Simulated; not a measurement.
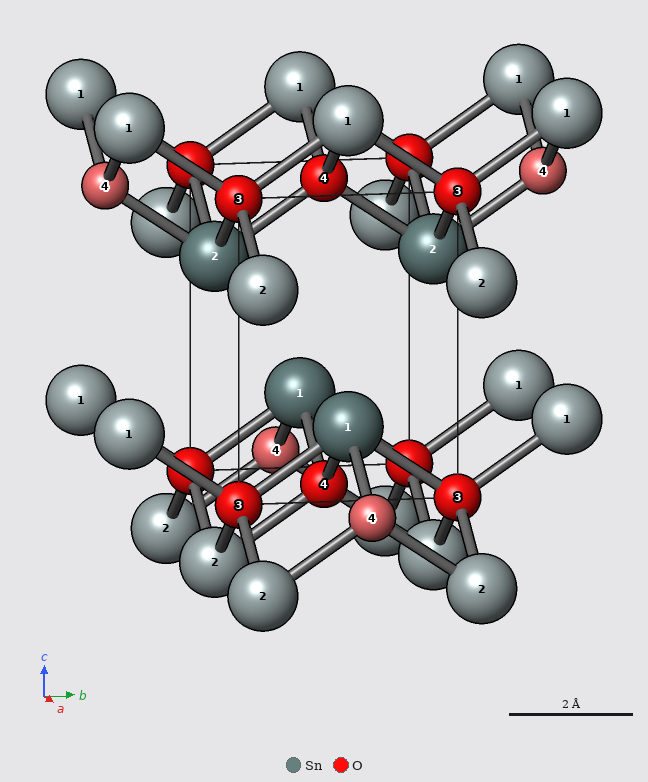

Fig. 1: The structure as given in the input (ball-and-stick view of the cell of the calculation, seen slightly off an axis; neighbours outside the cell are drawn fainter; atoms are numbered from 1 in the order of the input). An atom can appear more than once, as a periodic image.

## Geometry relaxation, with input and output: SnO (part 1 of 2)

- system: SnO (P4/nmm, 4 atoms in the cell)
- method: DFT PBE+D3(BJ), scalar-relativistic, plane waves, PAW, no spin polarisation

The structure derives from an entry of the Crystallography Open Database. It belongs to a series of runs on one base structure; here: film's bulk on the substrate's plane, third vector and atoms relaxed. Figures and captions count atoms from 1; the log counts them from 0 in places.

The input
```yaml
crystal:
  lattice:
    - [3.6542083367, 0.0, 0.0]
    - [0.0, 3.6542083367, 0.0]
    - [0.0, 0.0, 5.0495479694]
  atoms:
    - { symbol: Sn, position: [0.0, 0.5, 0.2432421466] }
    - { symbol: Sn, position: [0.5, 0.0, 0.7567578534] }
    - { symbol: O, position: [0.0, 0.0, 0.0] }
    - { symbol: O, position: [0.5, 0.5, 0.0] }
basis:
  ecutwfc: 420
kpoints:
  mp_grid: { grid: [10, 10, 7] }
hamiltonian:
  xc: pbe
  dispersion: d3bj
scf:
  occupations: { method: gaussian, width: 0.1 }
output:
  forces: true
  stress: true
  eigenvalues: true
relax:
  adjacent_minimum: "off"
  f_tol: 0.01
  max_steps: 50
  cell: { fix: [a, b, gamma], stress_tol: 0.1 }
```

Machine: 4 threads of AMD EPYC (Zen 5), 32 GiB of memory available, shared host.

Launch command:
```bash
dft run input.yaml --threads 4 --pin off --max-ram 10240MiB --backend cpu --events-out ev --progress --plain --runs-dir out
```

Output
```
Engine: dft, x86_64-unknown-linux-gnu
Pseudopotentials: kind: paw
Pseudopotential: Sn, paw, valence charge 14, recommended cutoff 420 eV (normal), Sn.paw
Pseudopotential: O, paw, valence charge 6, recommended cutoff 420 eV (normal), O.paw
Functional definition: PBE
  parameter kappa = 0.804
  parameter beta = 0.06672455060314922
  exchange = pbe_x(kappa = kappa, mu = beta*pi^2/3)
  correlation = pbe_c(beta = beta)
Crystal: 4 atoms, lattice volume = 67.428 Å³
Basis set: ecut = 420 eV, 1297 PW (Γ), exchange–correlation on 50×50×72 points (8 copies of the dense FFT grid, shifted against one another)
Bands: 24, of which v1, the nominal top of the filled ones, is band 20 counted from 1 (19 counted from 0)
Symmetry: 16 space group operations
Space group: P4/nmm (ITA 129), of the structure as read, at distance tolerance 4.1e-5 Å
k-points: 84 of 700
Non-local potential: Sn, projectors of the file, l = 0: 2, l = 1: 2, l = 2: 2, l = 3: 2
Non-local potential: O, projectors of the file, l = 0: 2, l = 1: 2, l = 2: 1
PAW form: soft (Blöchl's): semilocal exchange-correlation on the pseudo side does not see the compensation charge
PAW one-centre angular grid: Sn, 590 points (default); XC on 64 Gauss nodes
PAW one-centre angular grid: O, 110 points (default); XC on 64 Gauss nodes
Initial density: superposition of atomic densities (neutral atoms: chi_scale 0, normalization atom), corrected by the library's trained network
Initial wavefunctions: pseudopotential atomic-orbital guess
Functional: x = pbe(κ = 0.804, μ = 0.2195149727645171), c = pbe(β = 0.06672455060314922)
SCF iter   1: F=—  HF=-13184.117616 eV  |F-HF|=—  |Δ(HF+E_count)|=         —  Δρ=2.14e-3  dr2=2.15e-3  ethr=1.77e-3  ⟨swp⟩=5.7  Hψ=9123  notcnv=0
preconditioner: auto → Resta (q_TF=auto, 2.501 Å⁻¹)  ε∞=3.5  [insulator: Δε(μ)=0.147 eV  Ē_g=18.253 eV  σ=0.100 eV  W_gap=0.65  n_scr=20 (ndim 8)  ℏωp=28.6 eV  f_vac=0.019  D(μ)=0.21/eV (n_scr^D=0)  ε∞_Penn≈3.5]
SCF iter   2: F=—  HF=-13184.117247 eV  |F-HF|=—  |Δ(HF+E_count)|=   3.69e-4  Δρ=1.23e-3  dr2=5.31e-4  ethr=5.37e-6  ⟨swp⟩=2.5  Hψ=4478  notcnv=0
SCF iter   3: F=—  HF=-13184.117503 eV  |F-HF|=—  |Δ(HF+E_count)|=   2.56e-4  Δρ=3.45e-4  dr2=7.67e-5  ethr=1.33e-6  ⟨swp⟩=3.0  Hψ=3725  notcnv=0
SCF iter   4: F=—  HF=-13184.117482 eV  |F-HF|=—  |Δ(HF+E_count)|=   2.17e-5  Δρ=1.39e-4  dr2=1.38e-5  ethr=1.92e-7  ⟨swp⟩=2.0  Hψ=2707  notcnv=0
SCF iter   5: F=—  HF=-13184.117483 eV  |F-HF|=—  |Δ(HF+E_count)|=   1.33e-6  Δρ=6.03e-5  dr2=2.18e-6  ethr=3.45e-8  ⟨swp⟩=2.8  Hψ=3589  notcnv=0
SCF iter   6: F=—  HF=-13184.117483 eV  |F-HF|=—  |Δ(HF+E_count)|=   2.26e-7  Δρ=2.02e-5  dr2=2.97e-7  ethr=5.46e-9  ⟨swp⟩=2.8  Hψ=3539  notcnv=0
SCF iter   7: F=-13184.117483 eV  HF=-13184.117483 eV  |F-HF|=7.99e-9  |Δ(HF+E_count)|=   1.06e-7  Δρ=3.85e-6  dr2=1.07e-8  ethr=2.50e-10  ⟨swp⟩=5.5  Hψ=7649  notcnv=0
SCF 1 converged in 7 iterations: F = -13184.117483 eV  dr2 = 1.07e-8
  greatest PAW one-centre occupation: 0.993 electrons in one spin orbital (limit 2), on the Sn atom at site 1 (counted from 0), in its partial waves of l = 2
relax step   1: F+E_penalty+E_count = -13184.11748320 eV  Δ(F+E_penalty+E_count) = +0.000e0 eV  max|allowed force component| = 7.347e-2 eV/Å  Δτ_max = 0.0000 Å  P = +5.366 GPa  Ω = 67.428 Å³  fix = [a, b, gamma]  reactions: a +8.787, b +8.787 GPa  (7 SCF iters, dr2 threshold 1.00e-7 eV, accepted)
Crystal: 4 atoms, lattice volume = 65.660 Å³
Basis set: ecut = 420 eV, 1281 PW (Γ), exchange–correlation on 50×50×72 points (8 copies of the dense FFT grid, shifted against one another)
Initial density: handed on by an earlier stage of this run
Initial wavefunctions: those handed on with the density
iter 1 solved again at ethr=1.37e-5 eV; its pass at ethr=3.10e-3 eV (dr2=5.47e-3 eV) is discarded
SCF iter   1: F=—  HF=-13184.131348 eV  |F-HF|=—  |Δ(HF+E_count)|=         —  Δρ=2.59e-3  dr2=5.59e-3  ethr=1.37e-5  ⟨swp⟩=1.9  Hψ=12093  notcnv=0
preconditioner: auto → Kerker (q_TF=auto, 2.512 Å⁻¹)  [metal: Δε(μ)=0.009 eV  Ē_g=18.300 eV  σ=0.100 eV  W_gap=0.05  n_scr=18 (ndim 8)  ℏωp=29.0 eV  f_vac=0.014  D(μ)=0.38/eV (n_scr^D=0)]
SCF iter   2: F=—  HF=-13184.130661 eV  |F-HF|=—  |Δ(HF+E_count)|=   6.87e-4  Δρ=1.52e-3  dr2=2.42e-3  ethr=1.37e-5  ⟨swp⟩=1.0  Hψ=2016  notcnv=0
SCF iter   3: F=—  HF=-13184.130229 eV  |F-HF|=—  |Δ(HF+E_count)|=   4.32e-4  Δρ=4.37e-4  dr2=3.44e-4  ethr=6.05e-6  ⟨swp⟩=2.7  Hψ=3560  notcnv=0
SCF iter   4: F=—  HF=-13184.130157 eV  |F-HF|=—  |Δ(HF+E_count)|=   7.24e-5  Δρ=3.05e-4  dr2=5.28e-5  ethr=8.60e-7  ⟨swp⟩=2.3  Hψ=2724  notcnv=0
SCF iter   5: F=—  HF=-13184.130151 eV  |F-HF|=—  |Δ(HF+E_count)|=   6.18e-6  Δρ=1.08e-4  dr2=1.18e-5  ethr=1.32e-7  ⟨swp⟩=2.0  Hψ=2839  notcnv=0
SCF iter   6: F=—  HF=-13184.130150 eV  |F-HF|=—  |Δ(HF+E_count)|=   6.31e-7  Δρ=3.22e-5  dr2=1.00e-6  ethr=2.95e-8  ⟨swp⟩=2.1  Hψ=2593  notcnv=0
SCF iter   7: F=-13184.130150 eV  HF=-13184.130150 eV  |F-HF|=8.71e-9  |Δ(HF+E_count)|=   2.71e-7  Δρ=6.07e-6  dr2=3.12e-8  ethr=1.00e-9  ⟨swp⟩=6.9  Hψ=9207  notcnv=0
SCF 2 converged in 7 iterations: F = -13184.130150 eV  dr2 = 3.12e-8
relax step   2: F+E_penalty+E_count = -13184.13015046 eV  Δ(F+E_penalty+E_count) = -1.267e-2 eV  max|allowed force component| = 1.213e-2 eV/Å  Δτ_max = 0.0265 Å  P = +6.239 GPa  Ω = 65.660 Å³  energy of the carried Pulay correction = +5.650e-3 eV  fix = [a, b, gamma]  reactions: a +9.455, b +9.455 GPa  (7 SCF iters, dr2 threshold 4.00e-7 eV, accepted)
Crystal: 4 atoms, lattice volume = 65.419 Å³
iter 1 solved again at ethr=2.85e-7 eV; its pass at ethr=3.10e-3 eV (dr2=1.14e-4 eV) is discarded
SCF iter   1: F=—  HF=-13184.131067 eV  |F-HF|=—  |Δ(HF+E_count)|=         —  Δρ=3.39e-4  dr2=1.09e-4  ethr=2.85e-7  ⟨swp⟩=3.0  Hψ=11610  notcnv=0
preconditioner: auto → Kerker (q_TF=auto, 2.514 Å⁻¹)  [metal: Δε(μ)=0.035 eV  Ē_g=18.336 eV  σ=0.100 eV  W_gap=0.19  n_scr=18 (ndim 8)  ℏωp=29.0 eV  f_vac=0.012  D(μ)=0.38/eV (n_scr^D=0)]
SCF iter   2: F=—  HF=-13184.131055 eV  |F-HF|=—  |Δ(HF+E_count)|=   1.18e-5  Δρ=2.03e-4  dr2=4.88e-5  ethr=2.72e-7  ⟨swp⟩=1.0  Hψ=2016  notcnv=0
SCF iter   3: F=—  HF=-13184.131031 eV  |F-HF|=—  |Δ(HF+E_count)|=   2.42e-5  Δρ=6.33e-5  dr2=7.91e-6  ethr=1.22e-7  ⟨swp⟩=2.5  Hψ=3475  notcnv=0
SCF iter   4: F=—  HF=-13184.131029 eV  |F-HF|=—  |Δ(HF+E_count)|=   1.43e-6  Δρ=4.35e-5  dr2=1.05e-6  ethr=1.98e-8  ⟨swp⟩=2.3  Hψ=2758  notcnv=0
SCF iter   5: F=—  HF=-13184.131029 eV  |F-HF|=—  |Δ(HF+E_count)|=   9.74e-8  Δρ=1.64e-5  dr2=2.25e-7  ethr=2.62e-9  ⟨swp⟩=2.0  Hψ=2852  notcnv=0
SCF iter   6: F=-13184.131029 eV  HF=-13184.131029 eV  |F-HF|=2.51e-9  |Δ(HF+E_count)|=   1.93e-8  Δρ=4.50e-6  dr2=1.63e-8  ethr=2.37e-10  ⟨swp⟩=5.3  Hψ=7401  notcnv=0
SCF 3 converged in 6 iterations: F = -13184.131029 eV  dr2 = 1.63e-8
relax step   3: F+E_penalty+E_count = -13184.13102932 eV  Δ(F+E_penalty+E_count) = -8.789e-4 eV  max|allowed force component| = 6.297e-3 eV/Å  Δτ_max = 0.0033 Å  P = +6.389 GPa  Ω = 65.419 Å³  energy of the carried Pulay correction = +6.431e-3 eV  fix = [a, b, gamma]  reactions: a +9.563, b +9.563 GPa  (6 SCF iters, dr2 threshold 9.47e-8 eV, accepted)
Initial wavefunctions: pseudopotential atomic-orbital guess (no wavefunctions were taken with the density)
iter 1 solved again at ethr=1.33e-7 eV; its pass at ethr=3.10e-3 eV (dr2=5.31e-5 eV) is discarded
SCF iter   1: F=—  HF=-13184.126368 eV  |F-HF|=—  |Δ(HF+E_count)|=         —  Δρ=1.97e-4  dr2=3.65e-6  ethr=1.33e-7  ⟨swp⟩=3.0  Hψ=14306  notcnv=0
preconditioner: auto → Kerker (q_TF=auto, 2.514 Å⁻¹)  [metal: Δε(μ)=0.034 eV  Ē_g=18.339 eV  σ=0.100 eV  W_gap=0.19  n_scr=18 (ndim 8)  ℏωp=29.0 eV  f_vac=0.012  D(μ)=0.38/eV (n_scr^D=0)]
SCF iter   2: F=—  HF=-13184.126358 eV  |F-HF|=—  |Δ(HF+E_count)|=   1.01e-5  Δρ=9.91e-5  dr2=1.05e-6  ethr=9.11e-9  ⟨swp⟩=2.0  Hψ=2853  notcnv=0
SCF iter   3: F=—  HF=-13184.126360 eV  |F-HF|=—  |Δ(HF+E_count)|=   2.24e-6  Δρ=3.58e-5  dr2=1.10e-7  ethr=2.63e-9  ⟨swp⟩=2.3  Hψ=2690  notcnv=0
SCF iter   4: F=—  HF=-13184.126360 eV  |F-HF|=—  |Δ(HF+E_count)|=   3.39e-7  Δρ=1.99e-6  dr2=3.78e-9  ethr=2.75e-10  ⟨swp⟩=2.0  Hψ=2860  notcnv=0
SCF iter   5: F=—  HF=-13184.126360 eV  |F-HF|=—  |Δ(HF+E_count)|=  1.44e-10  Δρ=6.92e-7  dr2=8.93e-10  ethr=9.45e-12  ⟨swp⟩=2.5  Hψ=2637  notcnv=0
SCF iter   6: F=-13184.126360 eV  HF=-13184.126360 eV  |F-HF|=2.91e-11  |Δ(HF+E_count)|=  1.02e-10  Δρ=2.64e-7  dr2=8.22e-11  ethr=1.00e-12  ⟨swp⟩=3.9  Hψ=8531  notcnv=0
SCF 4 converged in 6 iterations: F = -13184.126360 eV  dr2 = 8.22e-11
relax step   4: F+E_penalty+E_count = -13184.12636029 eV  Δ(F+E_penalty+E_count) = +4.669e-3 eV  max|allowed force component| = 7.495e-3 eV/Å  Δτ_max = 0.0000 Å  P = +6.279 GPa  Ω = 65.419 Å³  fix = [a, b, gamma]  reactions: a +9.507, b +9.507 GPa  stress off target by 1.77e-1 GPa on what of the cell is left free  SCF on the basis re-selected at this cell (its energy is not comparable with the rows above)  (6 SCF iters)
basis re-selected at this cell: Δ(F+E_penalty+E_count) = +4.669e-3 eV, ΔP = -0.110 GPa vs the last step (what re-selecting the basis moved, of the pressure what is left beyond the Pulay correction that the steps carried, after the strain that the cell walked since its last selection, with what the two solves' SCF thresholds leave and, on support functions, any second-order correction that the steps lacked; it is no measure of the basis error at this ecutwfc). This SCF's stress stands 1.77e-1 GPa from its target on what of the cell is left free (relax.cell.stress_tol is 1.00e-1 GPa) and its largest allowed force component is 7.49e-3 eV/Å (relax.f_tol is 1.00e-2 eV/Å): not within both, so this SCF does not close the relaxation
Crystal: 4 atoms, lattice volume = 64.989 Å³
Basis set: ecut = 420 eV, 1249 PW (Γ), exchange–correlation on 50×50×72 points (8 copies of the dense FFT grid, shifted against one another)
iter 1 solved again at ethr=1.45e-6 eV; its pass at ethr=3.10e-3 eV (dr2=5.79e-4 eV) is discarded
SCF iter   1: F=—  HF=-13184.127990 eV  |F-HF|=—  |Δ(HF+E_count)|=         —  Δρ=8.86e-4  dr2=5.12e-4  ethr=1.45e-6  ⟨swp⟩=2.5  Hψ=11969  notcnv=0
preconditioner: auto → Kerker (q_TF=auto, 2.516 Å⁻¹)  [metal: Δε(μ)=0.041 eV  Ē_g=18.342 eV  σ=0.100 eV  W_gap=0.22  n_scr=18 (ndim 8)  ℏωp=29.1 eV  f_vac=0.012  D(μ)=0.42/eV (n_scr^D=0)]
SCF iter   2: F=—  HF=-13184.127907 eV  |F-HF|=—  |Δ(HF+E_count)|=   8.26e-5  Δρ=4.72e-4  dr2=1.75e-4  ethr=1.28e-6  ⟨swp⟩=1.3  Hψ=2413  notcnv=0
SCF iter   3: F=—  HF=-13184.127875 eV  |F-HF|=—  |Δ(HF+E_count)|=   3.22e-5  Δρ=1.62e-4  dr2=3.47e-5  ethr=4.37e-7  ⟨swp⟩=2.6  Hψ=3658  notcnv=0
SCF iter   4: F=—  HF=-13184.127856 eV  |F-HF|=—  |Δ(HF+E_count)|=   1.84e-5  Δρ=7.59e-5  dr2=4.83e-6  ethr=8.68e-8  ⟨swp⟩=2.3  Hψ=2611  notcnv=0
SCF iter   5: F=—  HF=-13184.127856 eV  |F-HF|=—  |Δ(HF+E_count)|=   7.63e-7  Δρ=2.61e-5  dr2=7.85e-7  ethr=1.21e-8  ⟨swp⟩=2.3  Hψ=3070  notcnv=0
SCF iter   6: F=-13184.127856 eV  HF=-13184.127856 eV  |F-HF|=8.58e-9  |Δ(HF+E_count)|=   5.69e-9  Δρ=8.25e-6  dr2=7.10e-8  ethr=1.95e-10  ⟨swp⟩=4.0  Hψ=8656  notcnv=0
SCF 5 converged in 6 iterations: F = -13184.127856 eV  dr2 = 7.10e-8
relax step   5: F+E_penalty+E_count = -13184.12785567 eV  Δ(F+E_penalty+E_count) = -1.495e-3 eV  max|allowed force component| = 2.285e-2 eV/Å  Δτ_max = 0.0089 Å  P = +6.323 GPa  Ω = 64.989 Å³  energy of the carried Pulay correction = +1.299e-3 eV  fix = [a, b, gamma]  reactions: a +9.516, b +9.516 GPa  (6 SCF iters, dr2 threshold 7.80e-8 eV, accepted)
Crystal: 4 atoms, lattice volume = 65.071 Å³
Basis set: ecut = 420 eV, 1265 PW (Γ), exchange–correlation on 50×50×72 points (8 copies of the dense FFT grid, shifted against one another)
iter 1 solved again at ethr=1.04e-7 eV; its pass at ethr=3.10e-3 eV (dr2=4.16e-5 eV) is discarded
SCF iter   1: F=—  HF=-13184.127672 eV  |F-HF|=—  |Δ(HF+E_count)|=         —  Δρ=2.95e-4  dr2=3.99e-5  ethr=1.04e-7  ⟨swp⟩=2.1  Hψ=10890  notcnv=0
preconditioner: auto → Kerker (q_TF=auto, 2.516 Å⁻¹)  [metal: Δε(μ)=0.038 eV  Ē_g=18.356 eV  σ=0.100 eV  W_gap=0.21  n_scr=18 (ndim 8)  ℏωp=29.1 eV  f_vac=0.012  D(μ)=0.41/eV (n_scr^D=0)]
SCF iter   2: F=—  HF=-13184.127653 eV  |F-HF|=—  |Δ(HF+E_count)|=   1.83e-5  Δρ=1.42e-4  dr2=9.71e-6  ethr=9.98e-8  ⟨swp⟩=2.2  Hψ=3701  notcnv=0
SCF iter   3: F=—  HF=-13184.127649 eV  |F-HF|=—  |Δ(HF+E_count)|=   4.07e-6  Δρ=5.45e-5  dr2=2.13e-6  ethr=2.43e-8  ⟨swp⟩=2.2  Hψ=3713  notcnv=0
SCF iter   4: F=—  HF=-13184.127649 eV  |F-HF|=—  |Δ(HF+E_count)|=   4.20e-7  Δρ=1.60e-5  dr2=2.35e-7  ethr=5.33e-9  ⟨swp⟩=2.5  Hψ=2995  notcnv=0
SCF iter   5: F=-13184.127649 eV  HF=-13184.127649 eV  |F-HF|=8.45e-9  |Δ(HF+E_count)|=   3.34e-8  Δρ=5.58e-6  dr2=2.76e-8  ethr=8.16e-11  ⟨swp⟩=3.8  Hψ=8775  notcnv=0
SCF 6 converged in 5 iterations: F = -13184.127649 eV  dr2 = 2.76e-8
```

Cost: the PBE+D3(BJ) cell relaxation behind this (4 atoms in its input) took 5.2 s on 4 threads of AMD EPYC 9R45 (Zen 5). The machine was shared, and the program was a development build.
